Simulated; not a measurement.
## The substitutional impurity Te_O in SiO2 (P4_2/mnm) at charge +1

Aim: the structure, spin and electronic states of Te_O in SiO2 (P4_2/mnm) with charge +1. The model is a cell of 96 host atoms with 1 O taken out and 1 Te put in.

Program: an electronic-structure code. Level of theory: plane-wave PAW DFT, r2SCAN; relaxation and single points of a defect supercell at fixed charge in a uniform background. Results are calculated unless marked as measured.

## (1) The structure

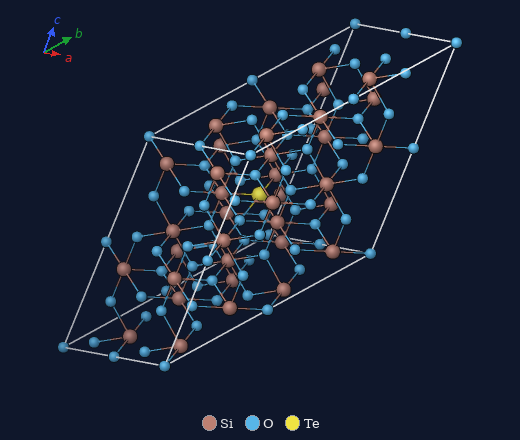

The starting structure, seen slightly off an axis (silicon pink, oxygen blue, tellurium yellow). Bonds to atoms that aren't drawn are left out. Some periodic images of atoms are drawn too.

The cell holds 96 atoms: 32 Si, 63 O and 1 Te. Cell: a = 9.926 Å, b = 9.926 Å, c = 11.836 Å, α = 53.4°, β = 53.4°, γ = 73.2°. It derives from SiO2 (space group P4_2/mnm). Nearest the centre at fractional (0.528, 0.722, 0.375): Te81 at 0.00 Å, Si74 at 1.76 Å, Si85 at 1.76 Å, Si28 at 1.81 Å, O83 at 2.30 Å, O44 at 2.53 Å, O53 at 2.53 Å, O30 at 2.53 Å. The cell carries charge +1.

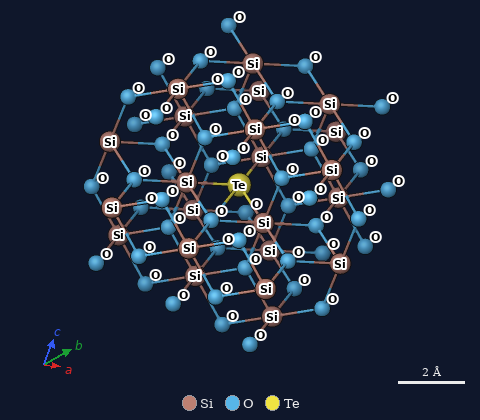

The atoms within 5 Å of the centre.

The host's dielectric constants go in as inputs: (3.41, 3.41, 3.58) for the electrons alone, (11.60, 11.60, 9.01) with the ions, computed on the host (DFPT, PBEsol, on the r2SCAN cell), and a cell off the functional's own equilibrium shifts the ionic part.

The cell's shortest repeat is 9.9 Å.

The run is spin-polarised, with the moment locked to 1 μB.

## (2) Relaxation, r2SCAN

Random displacements of about 0.05 Å break the site symmetry at the start, so that the relaxation can reach a distorted minimum if there is one. Forces are taken at one point at (¼, ¼, ¼). The cell holds 1 electron fewer than the neutral one, with a uniform background that keeps it neutral on the whole. The electron count is odd, so at least one spin is unpaired; this run locks the moment at 1 μB.

Input file qp1_M1.relax/input.yaml:

```yaml
crystal:
  lattice:
    - [0.0, 4.18479536, 2.66840475]
    - [4.18479536, 0.0, 2.66840475]
    - [4.18479536, 4.18479536, 0.0]
  atoms:
    - { symbol: Si, position: [0.0, 0.0, 0.0] }
    - { symbol: Si, position: [0.5, 0.5, 0.5] }
    - { symbol: Si, position: [0.25, 0.25, 0.25] }
    - { symbol: Si, position: [0.75, 0.75, 0.75] }
    - { symbol: O, position: [0.0, 0.0, 0.30610335] }
    - { symbol: O, position: [0.5, 0.5, 0.80610335] }
    - { symbol: O, position: [0.0, 0.0, 0.69389665] }
    - { symbol: O, position: [0.5, 0.5, 0.19389665] }
    - { symbol: O, position: [0.05610335, 0.44389665, 0.75] }
    - { symbol: O, position: [0.55610335, 0.94389665, 0.25] }
    - { symbol: O, position: [0.44389665, 0.05610335, 0.75] }
    - { symbol: O, position: [0.94389665, 0.55610335, 0.25] }
  supercell: [2, 2, 2]
  defects: [{ substitution: { at: 80, symbol: Te } }]
total_charge: 1
basis:
  ecutwfc: 500
  xc_grid: 2
hamiltonian:
  xc: r2scan
  pseudopotentials: { kind: paw, paw: { folder: soft_1 } }
kpoints:
  mp_grid: { grid: [1, 1, 1], shift: [0.25, 0.25, 0.25] }
magnetization:
  spin_polarized: true
  initial_magnetization: 1
  spin_locking: { lock_magnetization: hard }
scf:
  occupations: { method: fixed }
  max_iter: 60
output:
  forces: true
  charged_corrections: { epsilon: [3.41, 3.41, 3.58], static_epsilon: [11.6, 11.6, 9.01] }
relax:
  f_tol: 0.02
  max_steps: 80
  random_displacement: { amplitude: 0.05, seed: 3461 }
checkpoint:
  write: "../qp1_M1.relax.run"
  compress: false
  write_wavefunctions: true
  write_every: 100000
```

Command:

```
> dft run input.yaml --threads 8 --pin off --max-ram 22609MiB --backend cpu --events-out ev --progress --plain --runs-dir out
```

Numbers of over 12 decimals in the logs are rounded to 6 here.

Output:

```text
[... repeated set-up lines and file paths are left out, and long positions are rounded to six places ...]
Warning: This run holds its total moment fixed (magnetization.spin_locking.lock_magnetization: hard) and mixes its density by anderson or broyden (scf.mixing.algorithm, typed or taken by auto). [...]
Engine: dft, aarch64-unknown-linux-gnu
Pseudopotentials: kind: paw
Pseudopotential: Si, paw, valence charge 4, recommended cutoff 500 eV (meta_gga), soft_1/Si.paw
Pseudopotential: O, paw, valence charge 6, recommended cutoff 500 eV (meta_gga), soft_1/O.paw
Pseudopotential: Te, paw, valence charge 16, recommended cutoff 500 eV (meta_gga), soft_1/Te.paw
Functional definition: r2SCAN
  parameter k0 = 0.174
  parameter k1 = 0.065
  parameter a1 = 4.9479
  exchange = r2scan_x(k0 = k0, k1 = k1, a1 = a1)
  correlation = r2scan_c
Crystal: 96 atoms, lattice volume = 747.688 Å³
Basis set: ecut = 500 eV, 18959 PW (Γ), exchange–correlation on 150×150×180 points (8 copies of the dense FFT grid, shifted against one another)
Bands: 357, of which v1, the nominal top of the filled ones, is band 261 counted from 1 (260 counted from 0)
Symmetry: 1 space group operations
k-points: 1
Non-local potential: Si, projectors of the file, l = 0: 2, l = 1: 2, l = 2: 1
Non-local potential: O, projectors of the file, l = 0: 2, l = 1: 2, l = 2: 1
Non-local potential: Te, projectors of the file, l = 0: 2, l = 1: 2, l = 2: 2, l = 3: 1
PAW form: soft (Blöchl's): semilocal exchange-correlation on the pseudo side does not see the compensation charge
PAW frozen core: Si, regenerated for the run's functional (the file was generated under x = pbe(κ = 0.804, μ = 0.219515), c = pbe(β = 0.066725))
PAW frozen core: O, regenerated for the run's functional (the file was generated under x = pbe(κ = 0.804, μ = 0.219515), c = pbe(β = 0.066725))
PAW frozen core: Te, regenerated for the run's functional (the file was generated under x = pbe(κ = 0.804, μ = 0.219515), c = pbe(β = 0.066725))
PAW one-centre angular grid: Si, 302 points (default); XC on 160 Gauss nodes
PAW one-centre angular grid: O, 302 points (default); XC on 160 Gauss nodes
PAW one-centre angular grid: Te, 590 points (default); XC on 160 Gauss nodes
Initial density: superposition of atomic densities (chi_scale 0.1, normalization cell, long waves kept (reshape's long-wave potential 0.72 eV rms))
Starting moments: Σ|m| = 1 μB on 96 of 96 sites
Initial wavefunctions: pseudopotential atomic-orbital guess
Functional: x = r2scan, c = r2scan; τ floored in thin density (d = 2e-4 eV/Å³)
SCF iter   1: F=—  HF=-63376.101383 eV  |F-HF|=—  |Δ(HF+E_count)|=         —  Δρ=7.36e-2 (↑7.36e-2 ↓7.21e-2)  dr2=1.52e2  dr2_τ=4.30e0  dr2_m=3.26e-2  M=1.000 μB ∫|m|=1.012 μB  β_m=1.20  ethr=3.10e-3  ⟨swp⟩=8.0  Hψ=2730  notcnv=0  defer=188
preconditioner: auto → Resta (q_TF=auto, 2.569 Å⁻¹)  ε∞=3.2  [insulator: Δε(μ)=0.396 eV  Ē_g=20.664 eV  n_scr=200 (ndim 8)  ℏωp=30.7 eV  f_vac=0.000  ε∞_Penn≈3.2]
spin=Collinear: Resta preconditioning applied to the charge; magnetization (m = ρ↑ − ρ↓) channel mixes plain (no charge-response kernel on spin).
SCF iter   2: F=—  HF=-63355.311855 eV  |F-HF|=—  |Δ(HF+E_count)|=    2.08e1  Δρ=4.11e-2 (↑4.11e-2 ↓4.09e-2)  dr2=5.23e1  dr2_τ=4.08e-1  dr2_m=1.51e-3  M=1.000 μB ∫|m|=1.170 μB  β_m=1.20  ethr=3.10e-3  ⟨swp⟩=4.0  Hψ=1281  notcnv=0  defer=188  κ⁻¹=1.0e0(r=1)
SCF iter   3: F=—  HF=-63350.521171 eV  |F-HF|=—  |Δ(HF+E_count)|=    4.79e0  Δρ=1.94e-2 (↑1.86e-2 ↓1.94e-2)  dr2=5.10e0  dr2_τ=9.57e-2  dr2_m=9.36e-2  M=1.000 μB ∫|m|=1.279 μB  β_m=1.20  ethr=3.10e-3  ⟨swp⟩=4.5  Hψ=1825  notcnv=0  defer=188  κ⁻¹=8.5e-2(r=2)
SCF iter   4: F=—  HF=-63351.131563 eV  |F-HF|=—  |Δ(HF+E_count)|=   6.10e-1  Δρ=1.28e-2 (↑1.28e-2 ↓1.27e-2)  dr2=1.75e0  dr2_τ=4.96e-2  dr2_m=7.64e-3  M=1.000 μB ∫|m|=1.217 μB  β_m=1.20  ethr=9.78e-4  ⟨swp⟩=3.5  Hψ=1026  notcnv=0  defer=189  κ⁻¹=1.0e-2(r=3)
SCF iter   5: F=—  HF=-63351.389331 eV  |F-HF|=—  |Δ(HF+E_count)|=   2.58e-1  Δρ=4.72e-3 (↑4.72e-3 ↓4.62e-3)  dr2=2.83e-1  dr2_τ=6.87e-3  dr2_m=7.16e-3  M=1.000 μB ∫|m|=1.182 μB  β_m=1.20  ethr=3.36e-4  ⟨swp⟩=3.0  Hψ=1056  notcnv=0  defer=189  κ⁻¹=3.4e-3(r=4)
SCF iter   6: F=—  HF=-63351.468032 eV  |F-HF|=—  |Δ(HF+E_count)|=   7.87e-2  Δρ=1.19e-3 (↑1.04e-3 ↓1.19e-3)  dr2=2.44e-2  dr2_τ=5.42e-4  dr2_m=6.09e-4  M=1.000 μB ∫|m|=1.168 μB  β_m=1.20  ethr=5.44e-5  ⟨swp⟩=3.5  Hψ=994  notcnv=0  defer=189  κ⁻¹=5.5e-4(r=5)
SCF iter   7: F=—  HF=-63351.471308 eV  |F-HF|=—  |Δ(HF+E_count)|=   3.28e-3  Δρ=5.11e-4 (↑5.11e-4 ↓4.67e-4)  dr2=4.55e-3  dr2_τ=1.25e-4  dr2_m=9.22e-5  M=1.000 μB ∫|m|=1.162 μB  β_m=1.20  ethr=4.68e-6  ⟨swp⟩=3.5  Hψ=1056  notcnv=0  defer=189  κ⁻¹=4.6e-5(r=6)
SCF iter   8: F=—  HF=-63351.471934 eV  |F-HF|=—  |Δ(HF+E_count)|=   6.26e-4  Δρ=2.55e-4 (↑2.49e-4 ↓2.55e-4)  dr2=1.04e-3  dr2_τ=2.77e-5  dr2_m=1.12e-5  M=1.000 μB ∫|m|=1.161 μB  β_m=1.20  ethr=8.72e-7  ⟨swp⟩=2.5  Hψ=1240  notcnv=0  defer=189  κ⁻¹=8.1e-6(r=7)
SCF iter   9: F=—  HF=-63351.472055 eV  |F-HF|=—  |Δ(HF+E_count)|=   1.21e-4  Δρ=9.97e-5 (↑9.97e-5 ↓9.96e-5)  dr2=1.76e-4  dr2_τ=3.73e-6  dr2_m=2.41e-6  M=1.000 μB ∫|m|=1.162 μB  β_m=1.20  ethr=1.99e-7  ⟨swp⟩=2.0  Hψ=1054  notcnv=0  defer=189  κ⁻¹=2.0e-6(r=8)
SCF iter  10: F=—  HF=-63351.472097 eV  |F-HF|=—  |Δ(HF+E_count)|=   4.12e-5  Δρ=4.64e-5 (↑4.37e-5 ↓4.64e-5)  dr2=4.49e-5  dr2_τ=6.99e-7  dr2_m=4.45e-7  M=1.000 μB ∫|m|=1.162 μB  β_m=1.20  ethr=3.37e-8  ⟨swp⟩=2.0  Hψ=985  notcnv=0  defer=189  κ⁻¹=3.4e-7(r=8)
SCF iter  11: F=—  HF=-63351.472098 eV  |F-HF|=—  |Δ(HF+E_count)|=   1.17e-6  Δρ=1.58e-5 (↑1.57e-5 ↓1.58e-5)  dr2=5.44e-6  dr2_τ=9.80e-8  dr2_m=1.04e-7  M=1.000 μB ∫|m|=1.161 μB  β_m=1.20  ethr=1.92e-9  ⟨swp⟩=2.5  Hψ=2210  notcnv=0  κ⁻¹=2.8e-6(r=8)
SCF iter  12: F=-63351.472098 eV  HF=-63351.472098 eV  |F-HF|=4.76e-8  |Δ(HF+E_count)|=   3.43e-7  Δρ=6.91e-6 (↑6.79e-6 ↓6.91e-6)  dr2=6.86e-7  dr2_τ=1.95e-8  dr2_m=5.64e-9  M=1.000 μB ∫|m|=1.161 μB  ethr=1.04e-9  ⟨swp⟩=3.0  Hψ=1757  notcnv=0
SCF 1 converged in 12 iterations: F = -63351.472098 eV  dr2 = 6.86e-7
  greatest PAW one-centre occupation: 1.002 electrons in one spin orbital (limit 2), on the Te atom at site 80 (counted from 0), in its partial waves of l = 2
relax step   1: F+E_penalty+E_count = -63351.47209815 eV  Δ(F+E_penalty+E_count) = +0.000e0 eV  max|allowed force component| = 2.850e1 eV/Å  Δτ_max = 0.0000 Å  (12 SCF iters, dr2 threshold 1.00e-5 eV, accepted)
[... the SCF cycles and remarks between the steps are left out from here to the last step ...]
[...]
relax step   8: F+E_penalty+E_count = -63373.20775225 eV  Δ(F+E_penalty+E_count) = -4.483e-3 eV  max|allowed force component| = 9.952e-2 eV/Å  Δτ_max = 0.0181 Å  (7 SCF iters, dr2 threshold 5.85e-6 eV, accepted)
relax step   9: F+E_penalty+E_count = -63373.20889512 eV  Δ(F+E_penalty+E_count) = -1.143e-3 eV  max|allowed force component| = 1.367e-2 eV/Å  Δτ_max = 0.0042 Å  (6 SCF iters, dr2 threshold 2.13e-6 eV, accepted)
iter 1 solved again at ethr=5.64e-11 eV; its pass at ethr=3.10e-3 eV (dr2=2.94e-7 eV) is discarded
SCF iter   1: F=—  HF=-63373.208895 eV  |F-HF|=—  |Δ(HF+E_count)|=         —  Δρ=4.18e-6 (↑4.09e-6 ↓4.18e-6)  dr2=2.94e-7  dr2_τ=5.97e-9  dr2_m=4.75e-9  M=1.000 μB ∫|m|=1.161 μB  β_m=1.20  ethr=5.64e-11  ⟨swp⟩=1.0  Hψ=1602  notcnv=0  defer=184
SCF iter   2: F=—  HF=-63373.208895 eV  |F-HF|=—  |Δ(HF+E_count)|=   2.61e-8  Δρ=2.89e-6 (↑2.89e-6 ↓2.87e-6)  dr2=1.48e-7  dr2_τ=3.13e-9  dr2_m=1.78e-10  M=1.000 μB ∫|m|=1.161 μB  β_m=1.20  ethr=5.64e-11  ⟨swp⟩=2.0  Hψ=724  notcnv=0  defer=184  κ⁻¹=1.0e0(r=1)
SCF iter   3: F=—  HF=-63373.208895 eV  |F-HF|=—  |Δ(HF+E_count)|=   4.38e-8  Δρ=1.20e-6 (↑1.20e-6 ↓1.17e-6)  dr2=2.57e-8  dr2_τ=6.08e-10  dr2_m=5.28e-10  M=1.000 μB ∫|m|=1.161 μB  β_m=1.20  ethr=1.92e-11  ⟨swp⟩=4.0  Hψ=1766  notcnv=0  κ⁻¹=9.2e-2(r=2)
SCF iter   4: F=-63373.208895 eV  HF=-63373.208895 eV  |F-HF|=1.18e-9  |Δ(HF+E_count)|=   1.29e-8  Δρ=5.20e-7 (↑4.91e-7 ↓5.20e-7)  dr2=5.13e-9  dr2_τ=9.64e-11  dr2_m=9.35e-11  M=1.000 μB ∫|m|=1.161 μB  ethr=4.94e-12  ⟨swp⟩=3.0  Hψ=1437  notcnv=0
SCF 10 converged in 4 iterations: F = -63373.208895 eV  dr2 = 5.13e-9
relax step  10: F+E_penalty+E_count = -63373.20889520 eV  Δ(F+E_penalty+E_count) = -7.244e-8 eV  max|allowed force component| = 1.368e-2 eV/Å  Δτ_max = 0.0000 Å  (4 SCF iters, accepted)
NSCF: frozen V_eff on 1 k-points
the band table was solved once a step of the walk had ended and its energy, with any forces and stress, was formed, with the checks that follow a solve (3557 applications of the Hamiltonian). They found nothing against the state; [...]
iter 1 solved again at ethr=1.00e-12 eV; its pass at ethr=3.10e-3 eV (dr2=5.13e-9 eV) is discarded
SCF iter   1: F=—  HF=-63373.208895 eV  |F-HF|=—  |Δ(HF+E_count)|=         —  Δρ=5.18e-7 (↑4.91e-7 ↓5.18e-7)  dr2=5.09e-9  dr2_τ=9.64e-11  dr2_m=9.34e-11  M=1.000 μB ∫|m|=1.161 μB  β_m=1.20  ethr=1.00e-12  ⟨swp⟩=2.0  Hψ=2493  notcnv=0
SCF iter   2: F=-63373.208895 eV  HF=-63373.208895 eV  |F-HF|=1.06e-9  |Δ(HF+E_count)|=  8.15e-10  Δρ=3.51e-7 (↑3.51e-7 ↓3.46e-7)  dr2=2.63e-9  dr2_τ=5.00e-11  dr2_m=3.32e-12  M=1.000 μB ∫|m|=1.161 μB  ethr=1.00e-12  ⟨swp⟩=2.0  Hψ=1241  notcnv=0
SCF 11 converged in 2 iterations: F = -63373.208895 eV  dr2 = 2.63e-9
NSCF: frozen V_eff on 1 k-points
the band table was solved once a step of the walk had ended and its energy, with any forces and stress, was formed, with the checks that follow a solve (2299 applications of the Hamiltonian). They found nothing against the state; [...]
SCF converged after 2 iterations
Stability not checked: this state was not tested for a lower state beside it, because the mixer in use, unlike msr1, does not test its closes by its own steps (another_mixer; see scf.mixing.algorithm and scf.lower_state_search)
Magnetization: 1.0000 μB (261.0000 up, 260.0000 down)
Absolute magnetization: 1.1615 μB (∫|ρ↑−ρ↓|, with the PAW one-centre terms)
Spin contamination: 0.0048 ħ² per cell (⟨S²⟩ above its minimum at these occupations)
Per-site moments (μB) at R_I (Å): [(-4.508450324752366e-5, 0.700706), (-7.892942249850283e-6, 0.700581), (-2.201149082096171e-6, 0.719320), [... 93 left out ...]
Free energy (F): -63373.208895 eV
Harris-Foulkes:  -63373.208895 eV  (|F-HF|=1.06e-9)
Internal energy: -63373.208895 eV  (E = F + TS)
E sigma→0 (E₀):  -63373.208895 eV
Fermi energy:    12.292440 (↑ 12.292440, ↓ 11.414949) eV
--- Per-component energies (eV) ---
  E_band       = 637.192436
  E_kinetic    = 12733.666747
  E_local      = -20166.423057  (includes V_loc(G=0)·N_el)
  E_nonlocal   = 3955.833677
  E_hartree    = 7691.529839
  E_xc         = -6401.028042
  E_vxc        = -8370.551470  (∫ρ·V_xc dr)
  E_paw        = -31736.456389  (= ΣΔE_a)
  E_vpaw       = -3394.948623  (= ΣTr[D̂ρ^β])
  E_aug_tail   = 0.019184  (compensation charges beyond the density's cutoff)
  E_vtau       = 496.536235  (kinetic-family band-sum trace: ∫τ·v_τ [+ j·A + Jᵃ·Aᵃ] dr)
  E_ewald      = -29446.177578
  E_core_change = -4.173276  (= ΣΔE_core)
  E_smearing   = -0.000000  (= −TS)
  E_closure    = 0.000000  (closes the sum)
  E_deformation_potential = 19.684561  (in the stress; not in F)
  Σ components = -63373.208895   (vs F -63373.208895, Δ=0.00e0)
--- Forces (eV/Å), atoms counted from 1 ---
  atom   1  Si     0.00003097    -0.00384837    -0.01278514
  atom   2  Si    -0.00298025     0.00095305     0.00553019
  [... 25 atoms left out ...]
  atom  28  Si    -0.00310924     0.00742213    -0.00253274
  [... 1 atom left out ...]
  atom  30  O     -0.00161154     0.00356217     0.00416006
  [... 22 atoms left out ...]
  atom  53  O     -0.00027593     0.00321167    -0.00337329
  [... 20 atoms left out ...]
  atom  74  Si     0.00275126     0.00554211    -0.00065896
  [... 3 atoms left out ...]
  atom  78  O     -0.00350585    -0.00115702     0.00384561
  atom  79  O     -0.00100346     0.00169247    -0.00203616
  atom  80  O     -0.00227088     0.00079389     0.00310859
  atom  81  Te     0.00708278    -0.00598845     0.00081309
  [... 1 atom left out ...]
  atom  83  O     -0.00190674     0.00197275    -0.00060439
  [... 1 atom left out ...]
  atom  85  Si     0.00056829     0.00390792    -0.00241550
  [... 11 atoms left out ...]
  max |Σ_I F_I| component: 8.26e-3 eV/Å
--- Charged-cell corrections in eV (Makov–Payne, q = +1.000 e, ε = [11.600, 11.600, 9.010]) ---
  F (periodic)     = -63373.208895  (uncorrected; the corrections below are reported, never added to it)
  E_corr1          = +0.214881  (monopole, q²α_M/2ε̄L, of the cell on which ε is isotropic)
  F Makov-Payne    = -63372.994014  (F + E_corr1; no measured alignment; for a localised charge, not one spread in a band: unchecked)
  no potential alignment in this run, which stands beside a crystal: run the host's input off dft write-host-input, and read the two finished runs by dft place-levels (neither reads a slab, a wire or a sheet, whose cell leaves a vacuum)
--- Band table (eV) ---
  k-point 0 ↑: bands = ["-25.4961", "-25.4631", "-25.3837", "-25.3628", [... 349 left out ...] "24.3188", "24.3904", "24.4276", "24.4452"]
  k-point 0 ↓: bands = ["-25.3582", "-25.3266", "-25.2967", "-25.2281", [... 349 left out ...] "24.3353", "24.4032", "24.4367", "24.4628"]
--- Relaxed structure (10 steps of the walk, 10 accepted, 0 SCFs on fresh bases) ---
  F+E_penalty+E_count = -63373.20889520 eV   max|allowed force component| = 1.368e-2 eV/Å
  atoms:
    - { symbol: Si, position: [0.002876, 0.005651, -0.003604] }
    - { symbol: Si, position: [0.245659, 0.262425, 0.245706] }
    [... 25 atoms left out ...]
    - { symbol: Si, position: [0.337494, 0.912145, 0.364377] }
    [... 1 atom left out ...]
    - { symbol: O, position: [0.234197, 0.758156, 0.405659] }
    [... 22 atoms left out ...]
    - { symbol: O, position: [0.491457, 0.015257, 0.148480] }
    [... 20 atoms left out ...]
    - { symbol: Si, position: [0.787360, 0.744264, 0.223835] }
    [... 3 atoms left out ...]
    - { symbol: O, position: [0.765843, 0.739765, 0.405871] }
    - { symbol: O, position: [0.503345, 0.491456, 0.346557] }
    - { symbol: O, position: [0.757589, 0.746168, 0.092501] }
    - { symbol: Te, position: [0.515832, 0.732985, 0.406041] }
    [... 1 atom left out ...]
    - { symbol: O, position: [0.733276, 0.516102, 0.370134] }
    [... 1 atom left out ...]
    - { symbol: Si, position: [0.505298, 0.461943, 0.505007] }
    [... 11 atoms left out ...]
```

The job ended after 4.5 min (8 threads of Arm Neoverse V2, shared host; peak memory 4.4 GiB; 34 min of CPU time).

The steps of the relaxation:

```csv
step,energy less that of the first step (eV),largest force component (eV/Å)
1,0.0000,28.4957
2,-13.5017,13.2104
3,-20.4186,5.6554
4,-21.6512,0.7823
5,-21.6566,0.4608
6,-21.7074,0.3559
7,-21.7312,0.1650
8,-21.7357,0.0995
9,-21.7368,0.0137
10,-21.7368,0.0137
```

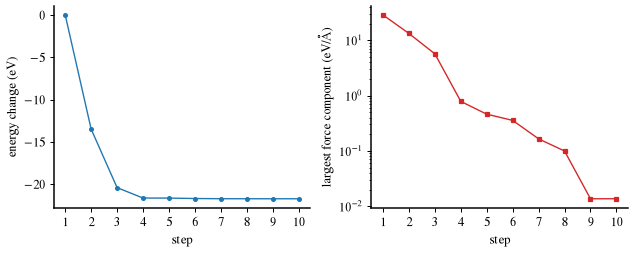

Energy and largest force along the relaxation.

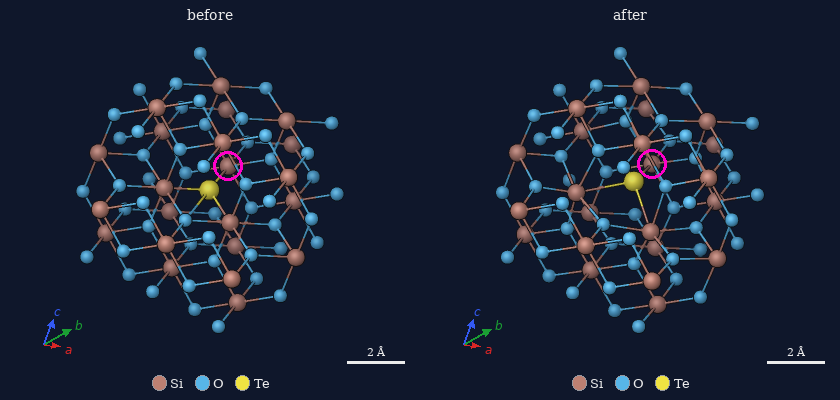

Before and after: the atoms that start within 5 Å of the centre. Si28, which moves most, is ringed if it is among them.

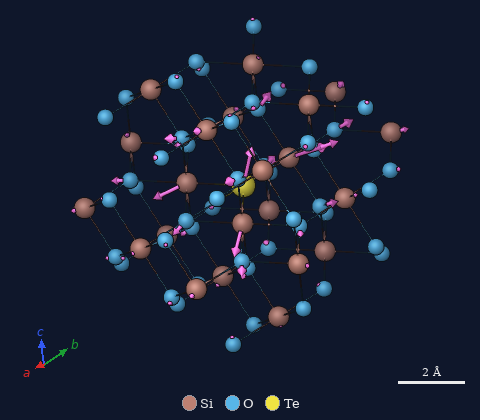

Displacements in the relaxation from the typed sites near the centre, exaggerated, the mean shift taken out; the longest in the cell stands for 0.46 Å.

The atoms that moved most (Å, from the sites as typed, ahead of the random displacement, the mean shift of all atoms taken out):

```csv
atom,dx,dy,dz,length
Si28,0.222,-0.404,0.001,0.461
Te81,0.352,0.156,-0.004,0.385
Si85,-0.276,0.085,-0.172,0.336
Si74,-0.267,0.092,0.171,0.330
O44,0.159,-0.140,-0.080,0.227
O55,0.158,-0.140,0.079,0.225
O11,0.134,-0.155,0.000,0.205
O78,-0.062,0.155,0.033,0.170
```

The largest force component ends at 0.0137 eV/Å, within the tolerance of 0.02 eV/Å. The energy fell by 21.74 eV, counted from the randomly displaced start.

Neighbours of Te81 at the end:

```csv
atom,distance (Å)
Si28,2.171
Si85,2.209
Si74,2.210
O44,2.486
O55,2.489
O89,2.493
O78,2.501
O48,2.602
O83,2.605
```

(Part 1 of 2 ends here.)

[Logs are printed without paths, hosts, clocks, repeated set-up lines and the standing remarks that a program may print on its own settings, such as how far it seeks lower states.]

[Hosts, paths, dates, database ids (printed as entryN), source tags and the programs' standing remarks are cut or masked in the printed files.]

[A defect's name tells the site on which it was built; relaxed atoms can leave that site.]

[For some hosts the program warned that the k-mesh of the response run may be too coarse for force constants and the static dielectric constant; such warnings are not shown here.]
